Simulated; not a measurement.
## What SiRh (Pm-3m) distorts into

Wanted: the energy along a soft mode of SiRh (Pm-3m) and the structure at the end.

Calculated with an electronic-structure code; DFT PBEsol, scalar-relativistic, plane waves, PAW; PAW set soft_1.

**1. Set-up**

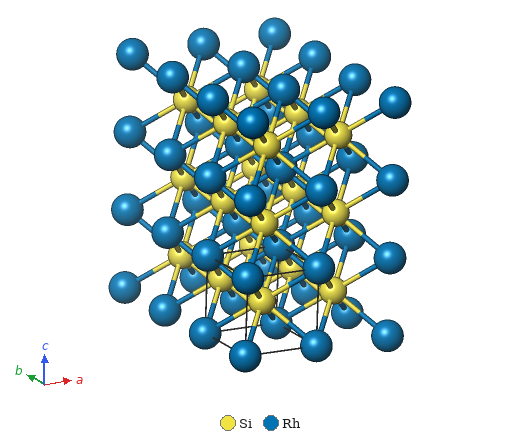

Start, viewed slightly off an axis; silicon yellow, rhodium blue. 2×3×3 cells are drawn. Some periodic images of atoms are drawn too.

**2. The dispersion**

The cell comes from relaxations at this level that are not shown. Stability and thermal properties need the whole zone. Linear response on a 4×4×4 q mesh gives force constants as far as a supercell of that size would.

input.yaml

```yaml
crystal:
  lattice:
    - [2.9472507572, 0.0, 0.0]
    - [0.0, 2.9472507572, 0.0]
    - [0.0, 0.0, 2.9472507572]
  atoms:
    - { symbol: Si, position: [0.5, 0.5, 0.5] }
    - { symbol: Rh, position: [0.0, 0.0, 0.0] }
kpoints:
  mp_grid: { grid: [16, 16, 16] }
hamiltonian:
  xc: pbesol
  pseudopotentials: { kind: paw, paw: { folder: soft_1 }, xc_functional: pbe }
scf:
  occupations: { method: methfessel_paxton, width: 0.2 }
output:
  eigenvalues: true
phonons:
  method: dfpt
  qmesh: [4, 4, 4]
  temperatures: { t_max: 1000, t_step: 50 }
  qpath:
    path:
      - [[0.0, 0.0, 0.0], [0.0, 0.5, 0.0], [0.5, 0.5, 0.0], [0.0, 0.0, 0.0], [0.5, 0.5, 0.5], [0.0, 0.5, 0.0]]
      - [[0.5, 0.5, 0.5], [0.5, 0.5, 0.0]]
    npoints: 10
```

The run is started by

```
dft run input.yaml --threads 4 --pin off --max-ram 10240MiB --backend cpu --events-out ev --progress --plain --runs-dir out
```

Numbers of over 12 decimals in the logs are rounded to 6 here.

Output:

```text
Engine: dft, aarch64-unknown-linux-gnu
Pseudopotentials: kind: paw
Pseudopotential: Si, paw, valence charge 4, recommended cutoff 420 eV (normal), soft_1/Si.paw
Pseudopotential: Rh, paw, valence charge 17, recommended cutoff 420 eV (normal), soft_1/Rh.paw
Functional definition: PBEsol
  exchange = pbesol_x
  correlation = pbesol_c
Crystal: 2 atoms, lattice volume = 25.601 Å³
Basis set: ecut = 420 eV, 485 PW (Γ), exchange–correlation on 40×40×40 points (8 copies of the dense FFT grid, shifted against one another)
Bands: 15, of which v1, the nominal top of the filled ones, is band 11 counted from 1 (10 counted from 0)
Symmetry: 48 space group operations
k-points: 165 of 4096
Non-local potential: Si, projectors of the file, l = 0: 2, l = 1: 2, l = 2: 1
Non-local potential: Rh, projectors of the file, l = 0: 3, l = 1: 2, l = 2: 2, l = 3: 1
PAW form: soft (Blöchl's): semilocal exchange-correlation on the pseudo side does not see the compensation charge
PAW frozen core: Si, regenerated for the run's functional, and the local potential with it (the file was generated under x = pbe(κ = 0.804, μ = 0.219515), c = pbe(β = 0.066725))
PAW frozen core: Rh, regenerated for the run's functional, and the local potential with it (the file was generated under x = pbe(κ = 0.804, μ = 0.219515), c = pbe(β = 0.066725))
PAW one-centre angular grid: Si, 110 points (default); XC on 64 Gauss nodes
PAW one-centre angular grid: Rh, 590 points (default); XC on 64 Gauss nodes
Initial density: superposition of atomic densities (chi_scale 0.1, normalization cell, long waves kept (reshape's long-wave potential 0.00 eV rms))
Initial wavefunctions: pseudopotential atomic-orbital guess
Functional: x = pbesol(κ = 0.804, μ = 0.123457), c = pbesol(β = 0.046)
SCF iter   1: F=—  HF=-6962.338313 eV  |F-HF|=—  |Δ(HF+E_count)|=         —  Δρ=1.16e-1  dr2=4.27e0  ethr=3.10e-3  ⟨swp⟩=4.6  Hψ=12500  notcnv=0
preconditioner: auto → none  [metal: Δε(μ)=0.005 eV  Ē_g=9.705 eV  σ=0.200 eV  W_gap=0.02  n_scr=6 (ndim 8)  ℏωp=26.5 eV  f_vac=0.000  D(μ)=3.04/eV (n_scr^D=32)  sad-step TF]
SCF iter   2: F=—  HF=-6961.817326 eV  |F-HF|=—  |Δ(HF+E_count)|=   5.21e-1  S|Δr|=    0.00e0  Δρ=6.88e-2  dr2=1.57e0  ethr=3.10e-3  ⟨swp⟩=2.8  Hψ=5075  notcnv=0  defer=11
SCF iter   3: F=—  HF=-6961.517663 eV  |F-HF|=—  |Δ(HF+E_count)|=   3.00e-1  S|Δr|=    0.00e0  Δρ=7.64e-3  dr2=2.31e-2  ethr=3.10e-3  ⟨swp⟩=2.0  Hψ=3922  notcnv=0  defer=11
SCF iter   4: F=—  HF=-6961.514216 eV  |F-HF|=—  |Δ(HF+E_count)|=   3.45e-3  S|Δr|=    0.00e0  Δρ=1.14e-3  dr2=3.72e-4  ethr=1.10e-4  ⟨swp⟩=1.0  Hψ=3792  notcnv=0  defer=11
SCF iter   5: F=—  HF=-6961.514160 eV  |F-HF|=—  |Δ(HF+E_count)|=   5.56e-5  S|Δr|=    0.00e0  Δρ=2.59e-4  dr2=1.39e-5  ethr=1.77e-6  ⟨swp⟩=1.1  Hψ=2495  notcnv=0  defer=11
SCF iter   6: F=—  HF=-6961.514159 eV  |F-HF|=—  |Δ(HF+E_count)|=   1.52e-6  S|Δr|=    0.00e0  Δρ=8.93e-6  dr2=1.09e-8  ethr=6.62e-8  ⟨swp⟩=2.2  Hψ=3035  notcnv=0  defer=11
SCF iter   7: F=—  HF=-6961.514158 eV  |F-HF|=—  |Δ(HF+E_count)|=   3.18e-7  S|Δr|=    0.00e0  Δρ=1.18e-6  dr2=1.80e-10  ethr=5.19e-11  ⟨swp⟩=2.0  Hψ=4236  notcnv=0  defer=11
SCF iter   8: F=-6961.514158 eV  HF=-6961.514158 eV  |F-HF|=3.64e-12  |Δ(HF+E_count)|=  5.46e-11  S|Δr|=    0.00e0  Δρ=1.16e-7  dr2=1.73e-12  ethr=1.00e-12  ⟨swp⟩=5.6  Hψ=9935  notcnv=0
SCF 1 converged in 8 iterations: F = -6961.514158 eV  dr2 = 1.73e-12
  greatest PAW one-centre occupation: 0.999 electrons in one spin orbital (limit 2), on the Rh atom at site 1 (counted from 0), in its partial waves of l = 0
phonons: the bands overlap, so this run is a metal and interpolates without the dipole-dipole term. If the crystal is really an insulator or semiconductor, its LO-TO splitting is missing
NSCF: frozen V_eff on 165 k-points
NSCF: frozen V_eff on 405 k-points
DFPT response loops at q = (0, 0, 0) (fractional): preconditioner auto → Kerker (q_TF=auto, 2.640 Å⁻¹) (partly filled bands, converged f_vac=0.000); β = 1.00, the filter's whole step (`scf.mixing.beta` (0.50) is not read by the response loops under this deck's `scf.mixing.preconditioner`; to damp them name `kerker` or `kerker_dos`, under which they read `scf.mixing.beta`, and type it under 1.00, their step now; both keys bind the ground state too); Broyden in place of MSR1
NSCF: frozen V_eff on 2592 k-points
DFPT response loops at q = (0, 0, 0.25) (fractional): mixed as the last ones told, above
NSCF: frozen V_eff on 1458 k-points
DFPT response loops at q = (0, 0, -0.5) (fractional): mixed as the last ones told, above
NSCF: frozen V_eff on 4608 k-points
DFPT response loops at q = (0, 0.25, 0.25) (fractional): mixed as the last ones told, above
NSCF: frozen V_eff on 2592 k-points
DFPT response loops at q = (0, 0.25, -0.5) (fractional): mixed as the last ones told, above
NSCF: frozen V_eff on 1458 k-points
DFPT response loops at q = (0, -0.5, -0.5) (fractional): mixed as the last ones told, above
NSCF: frozen V_eff on 4352 k-points
DFPT response loops at q = (0.25, 0.25, 0.25) (fractional): mixed as the last ones told, above
NSCF: frozen V_eff on 4608 k-points
DFPT response loops at q = (0.25, 0.25, -0.5) (fractional): mixed as the last ones told, above
NSCF: frozen V_eff on 2592 k-points
DFPT response loops at q = (0.25, -0.5, -0.5) (fractional): mixed as the last ones told, above
NSCF: frozen V_eff on 810 k-points
DFPT response loops at q = (-0.5, -0.5, -0.5) (fractional): mixed as the last ones told, above
SCF converged after 8 iterations
Stability not checked: this state was not tested for a lower state beside it, because cold or Methfessel-Paxton smearing, or corrected tetrahedra, fill the levels in a way that the test cannot read (fill_not_monotonic; see scf.lower_state_search)
Free energy (F): -6961.514158 eV
Harris-Foulkes:  -6961.514158 eV  (|F-HF|=3.64e-12)
Internal energy: -6961.510690 eV  (E = F + TS)
E sigma→0 (E₀):  -6961.513291 eV
Entropy (-TS):   -0.003468 eV (-1.734 meV/atom)
Fermi energy:    18.749871 eV
--- Per-component energies (eV) ---
  E_band       = -106.968912
  E_kinetic    = 584.317555
  E_local      = -1963.781758  (includes V_loc(G=0)·N_el)
  E_nonlocal   = 323.096897
  E_hartree    = 772.786603
  E_xc         = -259.148151
  E_vxc        = -303.977921  (∫ρ·V_xc dr)
  E_paw        = -4038.637824  (= ΣΔE_a)
  E_vpaw       = -292.196879  (= ΣTr[D̂ρ^β])
  E_aug_tail   = -0.000018  (compensation charges beyond the density's cutoff)
  E_ewald      = -2380.451755
  E_core_change = 0.307761  (= ΣΔE_core)
  E_smearing   = -0.003468  (= −TS)
  E_closure    = 0.000000  (closes the sum)
  Σ components = -6961.514158   (vs F -6961.514158, Δ=0.00e0)
--- Band table (eV; the first three rows and the last of 165) ---
  k-point 0: bands = [... 7 lower, 16.7864, 16.7864, 16.7864, 21.0005, 21.0005, 21.0005, 27.3440, 27.3440]
  k-point 1: bands = [... 7 lower, 16.6671, 16.6671, 16.7958, 20.6709, 21.1773, 21.1773, 27.2044, 27.5867]
  k-point 2: bands = [... 7 lower, 16.3658, 16.3658, 16.8230, 19.9262, 21.6525, 21.6525, 26.8207, 27.9554]
  k-point 164: bands = [... 7 lower, 15.2856, 18.2197, 18.2197, 20.9382, 20.9382, 20.9382, 23.7370, 23.7370]
--- Phonons (Γ-DFPT): 2 representative perturbations + reference (Σ response iterations 7) ---
  ASR residual: 5.183e-5 → 0.000e0 eV/Å²; symmetrization residual: 8.425e-7 eV/Å²
  ASR residual per site (eV/Å²): 5.18e-5 1.12e-5
  Γ frequencies (cm⁻¹): 0.00 0.00 0.00 195.30 195.30 195.30
--- Phonons (arbitrary-q DFPT): 10 irreducible q on the 4×4×4 mesh ---
  q = [0.0000, 0.0000, 0.0000] (star 1, of the zone-centre solve; hermiticity 5.44e-7, symmetrization 1.01e-12): -0.00 -0.00 0.00 195.30 195.30 195.30
  q = [0.0000, 0.0000, 0.2500] (star 6, 4 solved perturbations in 4032 linear systems a pass and spin channel, the states on 1296 of 4096 k-point pairs; hermiticity 1.49e-6, symmetrization 2.39e-13): -10.83 61.20 61.20 217.20 217.20 267.78
  q = [0.0000, 0.0000, -0.5000] (star 3, 4 solved perturbations in 2268 linear systems a pass and spin channel, the states on 729 of 4096 k-point pairs; hermiticity 1.14e-8, symmetrization 5.72e-9): 58.17 58.17 111.51 243.53 243.53 355.00
  q = [0.0000, 0.2500, 0.2500] (star 12, 4 solved perturbations in 7056 linear systems a pass and spin channel, the states on 2304 of 4096 k-point pairs; hermiticity 1.63e-6, symmetrization 1.15e-13): -91.08 11.39 76.18 213.78 228.59 298.71
  q = [0.0000, 0.2500, -0.5000] (star 12, 6 solved perturbations on 1296 of 4096 k-point pairs; hermiticity 9.92e-7, symmetrization 2.79e-7): -39.99 70.63 116.91 212.94 251.55 306.65
  q = [0.0000, -0.5000, -0.5000] (star 3, 4 solved perturbations in 2268 linear systems a pass and spin channel, the states on 729 of 4096 k-point pairs; hermiticity 2.45e-6, symmetrization 6.67e-12): 79.19 79.19 82.68 183.51 244.66 244.66
  q = [0.2500, 0.2500, 0.2500] (star 8, 2 solved perturbations on 2176 of 4096 k-point pairs; hermiticity 6.47e-7, symmetrization 8.63e-13): -117.05 -117.05 7.76 242.68 242.68 270.50
  q = [0.2500, 0.2500, -0.5000] (star 12, 4 solved perturbations in 7056 linear systems a pass and spin channel, the states on 2304 of 4096 k-point pairs; hermiticity 6.73e-7, symmetrization 3.46e-8): -86.77 69.89 123.35 222.57 261.30 288.00
  q = [0.2500, -0.5000, -0.5000] (star 6, 4 solved perturbations in 4032 linear systems a pass and spin channel, the states on 1296 of 4096 k-point pairs; hermiticity 7.30e-7, symmetrization 6.74e-10): 65.69 93.64 93.64 235.48 266.39 266.39
  q = [-0.5000, -0.5000, -0.5000] (star 1, 2 solved perturbations on 405 of 4096 k-point pairs; hermiticity 4.58e-10, symmetrization 2.29e-10): 115.06 115.06 115.06 284.94 284.94 284.94
  sum rule: each row above includes the acoustic sum rule's correction from the zone centre's row sums; it moved no ω² by more than (0.71 cm⁻¹)²
  mesh force constants: q→R imaginary residual 2.04e-18; ASR residual 5.183e-5 → 0.000e0 eV/Å²; symmetrization residual 5.329e-15 eV/Å²
  interpolated dispersion: 62 rows × 6 modes
  density of states and harmonic sums: on the 24×24×24 q-mesh, interpolated from the force constants of a 4×4×4 supercell (no non-analytic term)
  largest difference from the sums on the solved wave vectors: F 3.58e-2 eV, S 4.20e-5 and C_V 6.19e-6 eV/K
  zero-point energy: 0.055763 eV/cell   skipped modes (ω ≤ 0): 427, of them read as no rigid motion or as one in doubt: 424 (1.025e0 modes/cell left out, lowest -117.13 cm⁻¹)   left out of the sums: 1.71e-1 of the cell's modes: C_V's classical limit lies that fraction below 3 k_B per atom; for a crystal, a wire or a layer, F and S can be off by more, and a phonons.interpolated_qmesh denser along its periods is the remedy for the sampling
```

The job ended after 5.2 min (4 threads of Arm Neoverse V1, shared host; peak memory 2.2 GiB; 20 min of CPU time).

This step gave:

```yaml
volume_per_atom: 12.80 Å³
gap_on_the_k_mesh: 0 eV
sum_rule_residual_before_enforcement: 5.18e-5 eV/Å²
lowest_frequency_on_the_path: -117.0 cm⁻¹
point_group: m-3m
highest_frequency_on_the_path_or_at_a_solved_wavevector: 355 cm⁻¹
highest_optical_mode_at_the_zone_centre_no_lo_to_term: 195.3 cm⁻¹
lowest_optical_zone_centre_mode: 195.3 cm⁻¹
lowest_mode_on_the_q_mesh_acoustic_modes_at_gamma_apart: -117.0 cm⁻¹
```

Frequencies (cm⁻¹) solved at each irreducible wavevector; negative means imaginary. Frequencies by wavevector, by row:

```csv
q in reciprocal lattice units,star,mode 1,mode 2,mode 3,mode 4,mode 5,mode 6
0 0 0,1,0,0,0,195.3,195.3,195.3
0 0 0.25,6,-10.8,61.2,61.2,217.2,217.2,267.8
0 0 -0.5,3,58.2,58.2,111.5,243.5,243.5,355
0 0.25 0.25,12,-91.1,11.4,76.2,213.8,228.6,298.7
0 0.25 -0.5,12,-40,70.6,116.9,212.9,251.6,306.6
0 -0.5 -0.5,3,79.2,79.2,82.7,183.5,244.7,244.7
0.25 0.25 0.25,8,-117,-117,7.8,242.7,242.7,270.5
0.25 0.25 -0.5,12,-86.8,69.9,123.3,222.6,261.3,288
0.25 -0.5 -0.5,6,65.7,93.6,93.6,235.5,266.4,266.4
-0.5 -0.5 -0.5,1,115.1,115.1,115.1,284.9,284.9,284.9
```

Interpolated from a 4×4×4 q mesh. Phonon branches along the path, in cm⁻¹:

```
    point  branch 1  branch 2  branch 3  branch 4  branch 5  branch 6
        Γ         0         0         0       195       195       195
        X        58        58       112       244       244       355
        M        79        79        83       184       245       245
        Γ         0         0         0       195       195       195
        R       115       115       115       285       285       285
        X        58        58       112       244       244       355
jump to R       115       115       115       285       285       285
        M        79        79        83       184       245       245
```

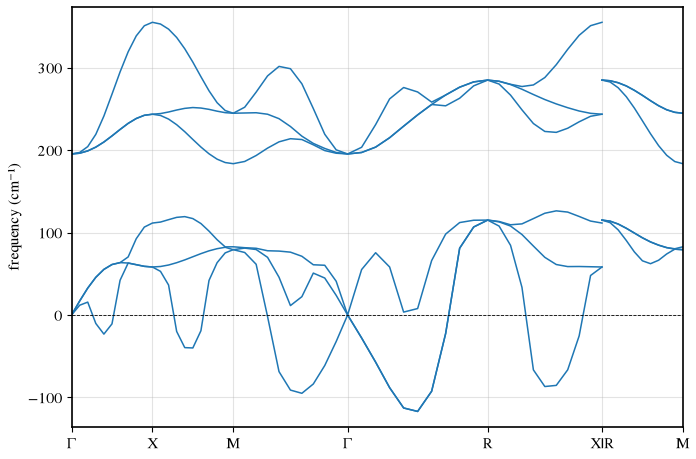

Phonon branches along the path.

Symmetry leaves 10 wavevectors to solve. The lowest mode among them, the acoustic zeros apart, lies at q = (0.25, 0.25, 0.25) and is imaginary, 117.0i cm⁻¹, so the energy falls along it.

**3. The mode frozen in, largest atomic shift 0 Å**

The mode followed lies at q = (0.25, 0.25, 0.25) with frequency 117.0i cm⁻¹ and is 2-fold degenerate, the softest among the wavevectors solved. At small amplitude the distorted cell has space group no. 12 by a symmetry search on the positions. The undistorted cell that holds it gives the zero of energy on the same k mesh.

System of this step: SiRh. It takes space group Pm-3m (No. 221, cubic). Conventional cell: a = 2.947 Å, b = 2.947 Å, c = 2.947 Å, α = 90.00°, β = 90.00°, γ = 90.00°. Nearest to Si lie 8 Rh at 2.55 Å. Nearest to Rh lie 8 Si at 2.55 Å. Farther neighbours are not listed.

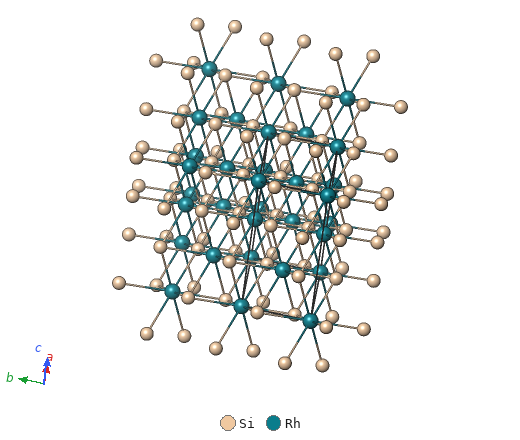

The cell of this step (silicon light orange, rhodium blue). 2×2×1 cells are drawn. Some periodic images of atoms are drawn too.

input.yaml

```yaml
crystal:
  lattice:
    - [-2.9472507572, 0.0, 2.9472507572]
    - [-2.9472507572, 2.9472507572, 0.0]
    - [-2.9472507572, -5.8945015144, -2.9472507572]
  atoms:
    - { symbol: Si, position: [0.875, 0.25, 0.375] }
    - { symbol: Si, position: [0.625, 0.75, 0.125] }
    - { symbol: Si, position: [0.375, 0.25, 0.875] }
    - { symbol: Si, position: [0.125, 0.75, 0.625] }
    - { symbol: Rh, position: [0.75, 0.5, 0.75] }
    - { symbol: Rh, position: [0.5, 1.0, 0.5] }
    - { symbol: Rh, position: [0.25, 0.5, 0.25] }
    - { symbol: Rh, position: [1.0, 1.0, 1.0] }
kpoints:
  mp_grid: { grid: [12, 12, 12] }
hamiltonian:
  xc: pbesol
  pseudopotentials: { kind: paw, paw: { folder: soft_1 }, xc_functional: pbe }
scf:
  occupations: { method: methfessel_paxton, width: 0.2 }
output:
  forces: true
  stress: true
  eigenvalues: true
```

Output:

```text
[...]
Crystal: 8 atoms, lattice volume = 102.403 Å³
Basis set: ecut = 420 eV, 1973 PW (Γ), exchange–correlation on 60×60×100 points (8 copies of the dense FFT grid, shifted against one another)
Bands: 51, of which v1, the nominal top of the filled ones, is band 42 counted from 1 (41 counted from 0)
Symmetry: 48 space group operations
[...]
k-points: 189 of 1728
[...]
k-point 0: bands = [... 38 lower, 18.2162, 18.2162, 20.7091, 20.7091, 20.9378, 20.9378, 20.9380, 21.0007, ... 5 higher]
  k-point 1: bands = [... 38 lower, 18.1557, 18.1557, 20.3577, 20.7000, 20.9583, 20.9674, 20.9674, 20.9980, ... 5 higher]
  k-point 2: bands = [... 38 lower, 17.9886, 17.9886, 19.9089, 20.1328, 20.9903, 20.9903, 21.0150, 21.0150, ... 5 higher]
  k-point 188: bands = [... 38 lower, 16.0930, 16.0930, 18.6060, 18.6060, 18.6622, 18.6622, 21.1150, 21.1150, ... 5 higher]
[key lines of the parts left out:]
SCF converged after 7 iterations
Free energy (F): -27846.064306 eV
Fermi energy:    18.744340 eV
P = ⅓ Tr σ = -0.0444 GPa (-0.444 kbar)
```

Run time: 13 s. Hardware: 4 threads; peak memory 0.89 GiB.

Numbers from this step:

- pressure: -0.04437 GPa
- energy from the undistorted cell: 0 meV/atom

The run ends at a pressure of -0.04 GPa.

**4. The mode frozen in, largest atomic shift 0.14 Å**

The atoms are moved along the unstable eigenvector, the largest shift by 0.14 Å, with the cell fixed.

input.yaml, the sections that differ from step 3:

```yaml
crystal:
  lattice:
    - [-2.9472507572, 0.0, 2.9472507572]
    - [-2.9472507572, 2.9472507572, 0.0]
    - [-2.9472507572, -5.8945015144, -2.9472507572]
  atoms:
    - { symbol: Si, position: [0.875, 0.25, 0.375] }
    - { symbol: Si, position: [0.6399106201, 0.74254469, 0.125] }
    - { symbol: Si, position: [0.375, 0.25, 0.875] }
    - { symbol: Si, position: [0.1100893799, 0.75745531, 0.625] }
    - { symbol: Rh, position: [0.711214864, 0.519392568, 0.75] }
    - { symbol: Rh, position: [0.461214864, 1.019392568, 0.5] }
    - { symbol: Rh, position: [0.288785136, 0.480607432, 0.25] }
    - { symbol: Rh, position: [1.038785136, 0.980607432, 1.0] }
# kpoints, hamiltonian, scf, output: as in step 3
```

Output:

```text
[...]
Crystal: 8 atoms, lattice volume = 102.403 Å³
Basis set: ecut = 420 eV, 1973 PW (Γ), exchange–correlation on 60×60×100 points (8 copies of the dense FFT grid, shifted against one another)
Bands: 51, of which v1, the nominal top of the filled ones, is band 42 counted from 1 (41 counted from 0)
Symmetry: 4 space group operations
[...]
k-points: 476 of 1728
[...]
k-point 0: bands = [... 38 lower, 18.1528, 18.1551, 20.4020, 20.4442, 20.5949, 20.7987, 20.8208, 20.8214, ... 5 higher]
  k-point 1: bands = [... 38 lower, 18.0968, 18.0993, 20.1751, 20.4431, 20.6457, 20.7461, 20.7886, 20.8376, ... 5 higher]
  k-point 2: bands = [... 38 lower, 17.9409, 17.9435, 19.7946, 20.1252, 20.4563, 20.7635, 20.8428, 20.8783, ... 5 higher]
  k-point 475: bands = [... 38 lower, 15.7556, 16.9911, 18.0476, 18.5754, 20.4963, 20.6815, 20.8597, 20.9944, ... 5 higher]
[key lines of the parts left out:]
SCF converged after 8 iterations
Free energy (F): -27846.121597 eV
Fermi energy:    18.719243 eV
P = ⅓ Tr σ = 0.9128 GPa (9.128 kbar)
```

Wall time 37 s (4 threads); peak memory 1.6 GiB; 2.4 min of CPU time.

This step gave:

| Item | Value |
| --- | --- |
| pressure | 0.9128 GPa |
| energy from the undistorted cell | -7.87 meV/atom |

The energy, extrapolated to zero smearing, is -7.87 meV/atom against the undistorted cell.

The run ends at a pressure of 0.91 GPa, with forces up to 0.55 eV/Å.

**5. Energy along the mode, all amplitudes (two of the runs are shown above)**

An imaginary frequency means negative curvature, so the energy should fall and then rise again as anharmonic terms take over.

This step gave:

```yaml
depth_at_the_lowest_point_sampled: 7.87 meV/atom
largest_atomic_shift_at_that_point: 0.14 Å
```

Table of energy from the parent by largest atomic shift:

| largest atomic shift (Å) | energy from the parent (meV/atom) |
| --- | --- |
| 0.0000 | 0 |
| 0.0400 | -2.18 |
| 0.0800 | -6.19 |
| 0.1400 | -7.87 |
| 0.2200 | 7.08 |

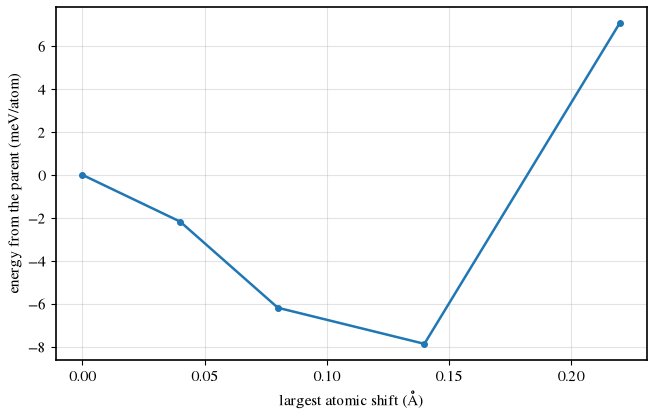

Energy from the parent, plotted against largest atomic shift.

Displacement at unit largest shift by atom:

```csv
atom,x (Å),y (Å),z (Å),size
Si1,0.000,0.000,0.000,0.000
Si2,-0.157,-0.157,0.314,0.385
Si3,0.000,0.000,0.000,0.000
Si4,0.157,0.157,-0.314,0.385
Rh5,0.408,0.408,-0.816,0.999
Rh6,0.408,0.408,-0.816,0.999
Rh7,-0.408,-0.408,0.816,0.999
Rh8,-0.408,-0.408,0.816,0.999
```

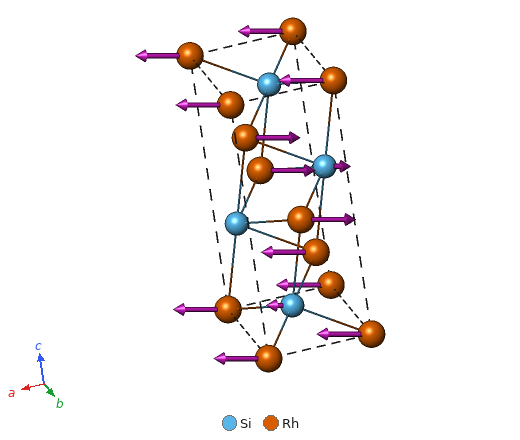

Displacement at unit largest shift as arrows, the longest 0.999 Å. Bonds to atoms that aren't drawn are left out. Some periodic images of atoms are drawn too.

The lowest of the steps tried is at 0.14 Å, 7.87 meV/atom below the parent; the bottom of the well need not coincide with a step.

(Continued in part 2 of 3.)

[Logs are printed without paths, hosts, clocks, repeated set-up lines and the standing remarks that a program may print on its own settings, such as how far it seeks lower states.]

[Hosts, paths, dates, database ids (printed as entryN), source tags and the programs' standing remarks are cut or masked in the printed files.]
